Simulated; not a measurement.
Saddle-point search of AlHBrCl₃

- system: AlHBrCl₃
- method: RKS PBE0-D4/def2-SVP

Some settings of this run were made unusual or wrong on purpose. Figures and captions count atoms from 1; the log counts them from 0 in places.

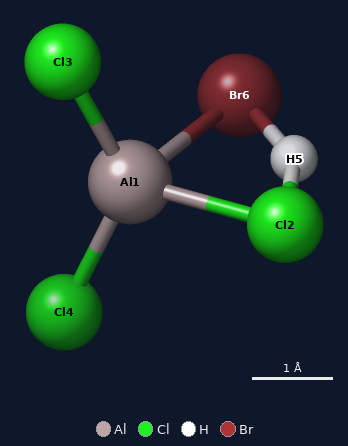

The input geometry (ball-and-stick view, seen at a tilt; atoms are numbered from 1 in the order of the input). Sticks mark near contacts.

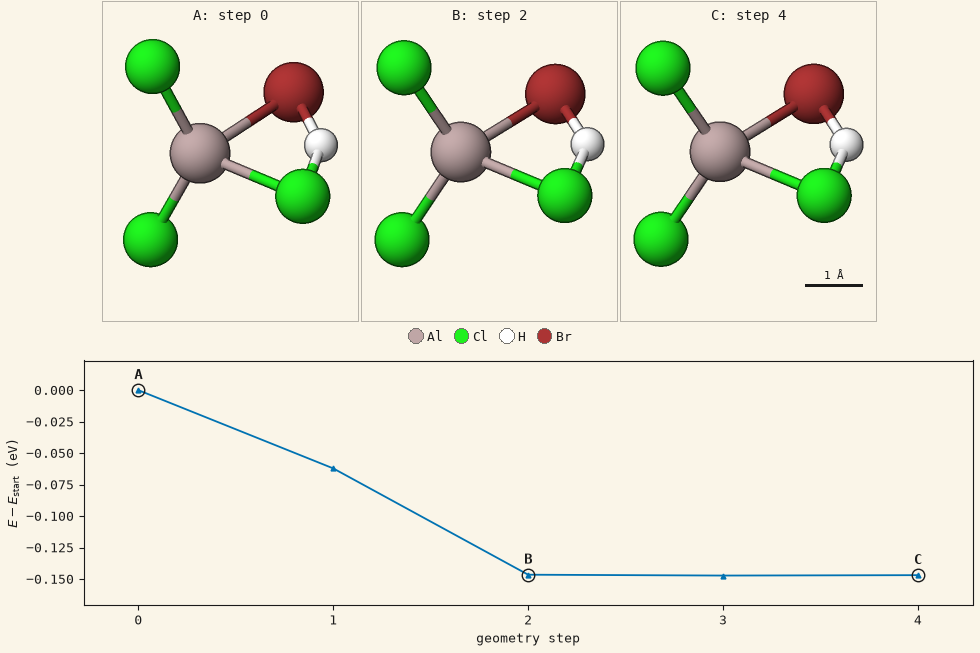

Frames of the saddle-point search (ball-and-stick view, seen at a tilt) above the curves, on which the letters mark them (the first geometry is step 0 here and step 1 in the log).

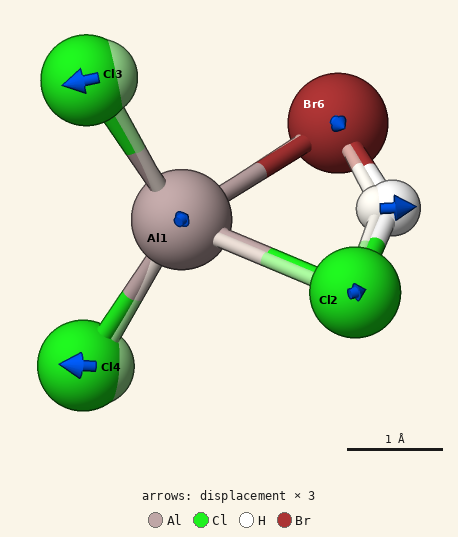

Start (faint) and end (solid) with the displacements as blue arrows, magnified 3 times (ball-and-stick view, seen at a tilt). The two geometries are laid on each other by the best rigid fit. The energy falls by 0.147 eV in 4 geometry steps. Largest force component: 1.1 eV/Å at the start, 0.0063 eV/Å at the end. The largest moves after the best rigid fit, 0.14 Å, are those of Cl3, Cl4 and H5. By element the largest moves are Cl 0.14 Å, H 0.13 Å, Br 0.07 Å, Al 0.06 Å. Distances before and after: Al1–Br6 2.527 → 2.452 Å, Al1–Cl3 2.030 → 2.088 Å, H5–Br6 1.708 → 1.671 Å, Al1–Cl2 2.230 → 2.260 Å. Among the angles that change: Cl3–Al1–Cl4 130.5° → 121.3°, Cl2–H5–Br6 152.3° → 146.0°, Al1–Br6–H5 56.9° → 62.2°. (Atoms are counted from 1 in the order of the input.)

The input and output of the run follow.

**Input file**
```yaml
crystal:
  periodic: [false, false, false]
  atoms:
    - {symbol: Al, position_ang: [-0.345800, 0.471000, -0.309900]}
    - {symbol: Cl, position_ang: [1.751300, -0.236100, -0.585700]}
    - {symbol: Cl, position_ang: [-1.503200, -0.213000, -1.830700]}
    - {symbol: Cl, position_ang: [-0.343400, 2.265300, 0.639400]}
    - {symbol: H, position_ang: [0.924000, -1.009200, 0.577900]}
    - {symbol: Br, position_ang: [-0.483000, -1.278100, 1.508900]}
basis:
  gaussian: {orbitals: def2-SVP}
hamiltonian: {xc: pbe0, dispersion: d4}
saddle:
  max_steps: 30
```

Command:
```bash
dft run in.yaml --threads 8 --pin off --events-out ev --progress --plain --max-ram 19148MiB
```

**Log**
```
Functional definition: PBE0
  name "PBE0"
  cite "Adamo & Barone, J. Chem. Phys. 110, 6158 (1999) doi:10.1063/1.478522"
  cite "Perdew, Burke & Ernzerhof, Phys. Rev. Lett. 77, 3865 (1996) doi:10.1103/PhysRevLett.77.3865"
  parent pbe
  parameter a = 0.25
  parameter kappa = 0.804
  parameter beta = 0.06672455060314922
  exchange = (1 - a)*pbe_x(kappa = kappa, mu = beta*pi^2/3) + a*exact_x
  correlation = pbe_c(beta = beta)
1071 factors; integrals over basis functions are off by at most 2.5e-4 eV
mean field evaluation 1: about -114186.8534 eV, gradient 1.6e1 eV
mean field evaluation 2: about -114186.9148 eV, gradient 1.5e1 eV
mean field evaluation 4: about -114187.5089 eV, gradient 4.1e-1 eV
mean field evaluation 8: about -114187.5218 eV, gradient 4.7e-2 eV
mean field -114187.52177085 eV, -4196.3140259967 hartree, gradient 7.6e-5 eV, S^2 0.000000; 0 other end points of the search recorded, 0 dependent functions left out
the calculation of the forces begins
reference -114187.52179635 eV, -4196.3140269338 hartree; 50, 50 occupied and 59, 59 virtual orbitals, 1071 factors
saddle search: the rotation starts from a random direction (saddle.seed = 0)
these checks for a lower state are left out or cut short: stability, starts, cluster_reference, orbital_swaps, neighbouring_geometries, increment
1071 factors; integrals over basis functions are off by at most 2.5e-4 eV
mean field evaluation 16: about -114187.5128 eV, gradient 5.5e-1 eV
mean field -114187.52521539 eV, -4196.3141525810 hartree, gradient 2.7e-6 eV, S^2 0.000000; 0 other end points of the search recorded, 0 dependent functions left out
[... from here on the field's lines of each further geometry are left out, up to the last ...]
saddle step   1: F+E_penalty+E_count = -114187.75441403 eV  max|allowed force component| = 1.102e0 eV/Å  curvature = -3.7681 eV/Å²  mode residual = 4.32e-2 eV/Å²  Δτ_max = 0.0000 Å  (11 rotations, 14 force calls, 200 SCF iters)  cluster: 3 rotations left out, max|force component along them| = 2.782e-8 eV/Å
saddle step   2: F+E_penalty+E_count = -114187.81655140 eV  max|allowed force component| = 7.891e-1 eV/Å  curvature = -3.3466 eV/Å²  mode residual = 2.56e-1 eV/Å²  Δτ_max = 0.0353 Å  (1 rotations, 3 force calls, 53 SCF iters)  cluster: 3 rotations left out, max|force component along them| = 2.102e-8 eV/Å
saddle step   3: F+E_penalty+E_count = -114187.90099042 eV  max|allowed force component| = 9.747e-2 eV/Å  curvature = -2.4543 eV/Å²  mode residual = 8.00e-1 eV/Å²  Δτ_max = 0.1079 Å  (1 rotations, 3 force calls, 53 SCF iters)  cluster: 3 rotations left out, max|force component along them| = 1.077e-8 eV/Å
saddle step   4: F+E_penalty+E_count = -114187.90166879 eV  max|allowed force component| = 3.730e-2 eV/Å  curvature = -2.6699 eV/Å²  mode residual = 3.65e-1 eV/Å²  Δτ_max = 0.0070 Å  (1 rotations, 6 force calls, 87 SCF iters)  cluster: 3 rotations left out, max|force component along them| = 3.286e-8 eV/Å
saddle search: the force at step 5 is within saddle.f_tol, and the search now checks the order of the point unasked, as it does wherever a lone molecule whose rigid rotations it leaves out would converge (saddle.isolated_cluster): at most 100 rotations across the mode and 202 force calls, two more next to a line or behind a second negative curvature, two more where it reads a positive, two for each turn that reads one and six more at each negative that it reads, and up to 22 at one that stands (24 where saddle.amplitude is under 0.005 Å), over each length that the point is read over (saddle.order_check: false declines the check)
saddle search: the rotation starts from a random direction (saddle.seed = 0)
the calculation of the forces begins
reference -114187.67333150 eV, -4196.3195957477 hartree; 50, 50 occupied and 59, 59 virtual orbitals, 1071 factors
1071 factors; integrals over basis functions are off by at most 2.8e-4 eV
mean field evaluation 352: about -114186.9087 eV, gradient 1.7e1 eV
mean field -114187.67331463 eV, -4196.3195951277 hartree, gradient 5.0e-6 eV, S^2 0.000000; 1 other end points of the search recorded, 0 dependent functions left out
the calculation of the forces begins
reference -114187.67334025 eV, -4196.3195960693 hartree; 50, 50 occupied and 59, 59 virtual orbitals, 1071 factors
saddle step   5: F+E_penalty+E_count = -114187.90134662 eV  max|allowed force component| = 6.318e-3 eV/Å  curvature = -2.7478 eV/Å² (error put at 0.0051; -2.7528 at half of saddle.amplitude)  mode residual = 2.79e-1 eV/Å²  Δτ_max = 0.0148 Å  (1 rotations, 30 force calls, 407 SCF iters)  order check (unasked): positive, curvature across the mode = +1.0602 eV/Å²; +0.9704 less its residual, +0.9703 less it at half of saddle.amplitude; error put at 0.0001 (22 force calls)  cluster: 3 rotations left out, max|force component along them| = 4.220e-9 eV/Å
Total energy: -114187.90137224 eV, -4196.3279760905 hartree
Atom 0 at    -0.352888     0.430192    -0.265887 Å, force    -0.002616     0.004104    -0.002302 eV/Å
Atom 1 at     1.772612    -0.285752    -0.545813 Å, force     0.004349     0.001113    -0.003244 eV/Å
Atom 2 at    -1.574069    -0.103882    -1.873735 Å, force     0.000132    -0.000765     0.001201 eV/Å
Atom 3 at    -0.427916     2.344111     0.566622 Å, force    -0.000157    -0.001557     0.000631 eV/Å
Atom 4 at     1.003643    -1.100345     0.632448 Å, force     0.004610    -0.002332     0.000122 eV/Å
Atom 5 at    -0.421481    -1.284424     1.486264 Å, force    -0.006318    -0.000563     0.003592 eV/Å
Dipole moment:     0.224921    -0.327558     0.222901 e Å
```

**Trajectory as extended XYZ (Å, eV, eV/Å), 5 frames, from step=1 to step=5**
```
6
Properties=species:S:1:pos:R:3:forces:R:3 step=1 energy=-114187.75441
Al   -0.3458    0.4710   -0.3099    0.3957  -0.8478   0.6675
Cl    1.7513   -0.2361   -0.5857    0.1371  -0.1244   0.0606
Cl   -1.5032   -0.2130   -1.8307   -0.7269  -0.1745  -0.9032
Cl   -0.3434    2.2653    0.6394   -0.1278   1.1020   0.3707
H     0.9240   -1.0092    0.5779   -0.1083  -0.2552   0.3074
Br   -0.4830   -1.2781    1.5089    0.4303   0.2999  -0.5029
6
Properties=species:S:1:pos:R:3:forces:R:3 step=2 energy=-114187.81655
Al   -0.3489    0.4687   -0.3062    0.2999  -0.6826   0.5457
Cl    1.7514   -0.2468   -0.5750    0.1451  -0.0704   0.0027
Cl   -1.5210   -0.1968   -1.8447   -0.5232  -0.0791  -0.6406
Cl   -0.3586    2.2869    0.6309   -0.1157   0.7891   0.2260
H     0.9426   -1.0343    0.5944   -0.1129  -0.1876   0.2416
Br   -0.4656   -1.2778    1.5004    0.3068   0.2306  -0.3753
6
Properties=species:S:1:pos:R:3:forces:R:3 step=3 energy=-114187.90099
Al   -0.3494    0.4364   -0.2738    0.0165   0.0310  -0.0394
Cl    1.7721   -0.2804   -0.5510   -0.0182   0.0406  -0.0323
Cl   -1.5769   -0.1112   -1.8794    0.0492   0.0379   0.0896
Cl   -0.4246    2.3497    0.5738   -0.0145  -0.0975  -0.0455
H     0.9923   -1.1062    0.6437   -0.0029  -0.0237   0.0250
Br   -0.4137   -1.2884    1.4865   -0.0300   0.0117   0.0026
6
Properties=species:S:1:pos:R:3:forces:R:3 step=4 energy=-114187.90167
Al   -0.3492    0.4354   -0.2728    0.0279  -0.0073  -0.0059
Cl    1.7704   -0.2801   -0.5504    0.0144   0.0144  -0.0214
Cl   -1.5754   -0.1060   -1.8751   -0.0003   0.0071   0.0153
Cl   -0.4275    2.3457    0.5689   -0.0099  -0.0128  -0.0045
H     0.9983   -1.1087    0.6434   -0.0373  -0.0024   0.0198
Br   -0.4168   -1.2864    1.4859    0.0053   0.0010  -0.0033
6
Properties=species:S:1:pos:R:3:forces:R:3 step=5 energy=-114187.90135
Al   -0.3529    0.4302   -0.2659   -0.0026   0.0041  -0.0023
Cl    1.7726   -0.2858   -0.5458    0.0043   0.0011  -0.0032
Cl   -1.5741   -0.1039   -1.8737    0.0001  -0.0008   0.0012
Cl   -0.4279    2.3441    0.5666   -0.0002  -0.0016   0.0006
H     1.0036   -1.1003    0.6324    0.0046  -0.0023   0.0001
Br   -0.4215   -1.2844    1.4863   -0.0063  -0.0006   0.0036
```

**Outcome**

- outcome: converged
- total energy: −114187.9014 eV
- mean-field energy: −114187.6733 eV
- dispersion energy: −0.2280 eV
- largest force (length of the vector) at the end: 0.007 eV/Å
- dipole moment: 2.19 D
- hardware: 8 threads of Arm Neoverse V1, 23 GiB of memory available, shared host
- wall time: 46 s (CPU time 5 min)
- peak memory: 0.54 GiB

This input holds a deliberate fault: no mode guess. The program still converged; that alone doesn't make its numbers results for the intended system.
